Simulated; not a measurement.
# GaH₃+ (doublet): inputs that go wrong

2 inputs are run for GaH₃+ (doublet) as typed; the log has to tell whether the result can be used and what must change.

The runs use an electronic-structure code, Gaussian basis; the settings change from run to run.

23 further runs of the same task are left out: 8 for a known fault of the program, 6 that didn't finish, 9 set aside as unsound or not needed. Runs told in other sessions of the task aren't counted.

**1. The geometry**

The geometry is a PBE0/def2-TZVP stationary point (not a proven minimum) of the parent state, kept for this charge and spin. No spin-orbit coupling is included. The filled d shell of Ga may be among the frozen orbitals whatever the setting's name suggests.

4 atoms, charge 1, spin multiplicity 2.

Atoms are counted from 1 here; the program's logs count them from 0.

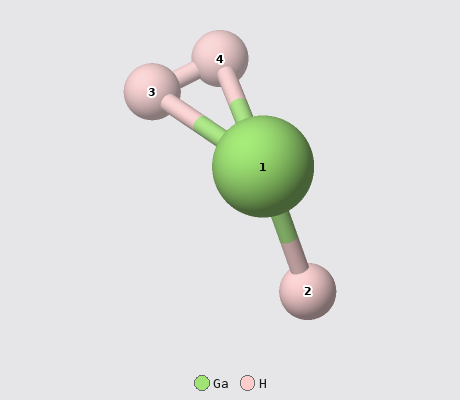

The structure; gallium green, hydrogen pink; atoms are numbered from 1 in the order of the file.

**2. Attempt 1**

in.yaml

```yaml
crystal:
  periodic: [false, false, false]
  atoms:
    - {symbol: Ga, position_ang: [0.000000, 0.027726, -0.045695]}
    - {symbol: H, position_ang: [0.000000, -1.477599, -0.541473]}
    - {symbol: H, position_ang: [0.405418, -0.220158, 1.851181]}
    - {symbol: H, position_ang: [-0.405418, -0.220158, 1.851181]}
basis:
  gaussian: {orbitals: def2-mTZVP}
total_charge: 1
magnetization: {spin_polarized: true, initial_magnetization: 2}
hamiltonian: {xc: {name: r2SCAN}}
correlation: {method: ccsdt_q_b, electrons: outside_noble_gas}
scf: {lower_state_search: full}
```

Command:

```bash
$ dft run in.yaml --threads 1 --pin off --events-out ev --progress --plain --max-ram 2393MiB
```

The program printed:

```text
Error: a molecule whose nuclei and cores have a total charge of 34 cannot have a net charge of 1 together with 2 unpaired electrons
```

Wall time 0.03 s (1 thread of Intel Xeon Platinum 8488C, shared host).

Diagnosis: The run was refused. The number of unpaired electrons doesn't fit the electron count. Fix: make charge and initial_magnetization agree.

**3. Attempt 2**

in.yaml

```yaml
crystal:
  periodic: [false, false, false]
  atoms:
    - {symbol: Ga, position_ang: [0.000000, 0.027726, -0.045695]}
    - {symbol: H, position_ang: [0.000000, -1.477599, -0.541473]}
    - {symbol: H, position_ang: [0.405418, -0.220158, 1.851181]}
    - {symbol: H, position_ang: [-0.405418, -0.220158, 1.851181]}
basis:
  gaussian: {orbitals: def2-TZVPP}
total_charge: 1
magnetization: {spin_polarized: false, initial_magnetization: 1}
correlation: {method: fci, electrons: all}
```

The command is unchanged.

The program printed:

```text
Functional definition: HF
  name "HF"
  cite "Fock, Z. Phys. 61, 126 (1930) doi:10.1007/BF01340294"
  parent pbe
  exchange = exact_x
  correlation = 0
1102 factors; integrals over basis functions are off by at most 1.7e-7 eV
mean field evaluation 1: about -52371.6154 eV, gradient 8.1e0 eV
mean field evaluation 2: about -52371.6152 eV, gradient 8.0e0 eV
mean field evaluation 4: about -52372.2012 eV, gradient 1.2e0 eV
mean field evaluation 8: about -52372.2338 eV, gradient 2.1e-3 eV
mean field -52372.23380748 eV, -1924.6440932497 hartree, gradient 4.3e-6 eV, S^2 0.750000; 0 other end points of the search recorded, 0 dependent functions left out
mean field evaluation 16: about -52372.3072 eV, gradient 1.1e0 eV
reference -52372.23380748 eV, -1924.6440932497 hartree; 17, 16 occupied and 73, 74 virtual orbitals, 1102 factors
Error: with its determinants' occupation strings, the run needs more than 1.7e10 GiB of memory, and 2.33 GiB are given
refused for memory
```

It took 2.4 s on 1 thread of Intel Xeon Platinum 8488C, shared host; peak memory 0.34 GiB.

**Diagnosis.** The run was refused for memory. The method is too large for the memory allowed. Cure: freeze cores, shrink the basis or take a lower level.

**4. Summary**

| attempt | level | ended | cause | time |
| --- | --- | --- | --- | --- |
| 1 | CCSDT(Q)/B/def2-mTZVP | refused | the number of unpaired electrons doesn't fit the electron count | 0.03 s |
| 2 | FCI/def2-TZVPP | out of memory | the method is too large for the memory allowed | 2.4 s |

1 refused, 1 out of memory.
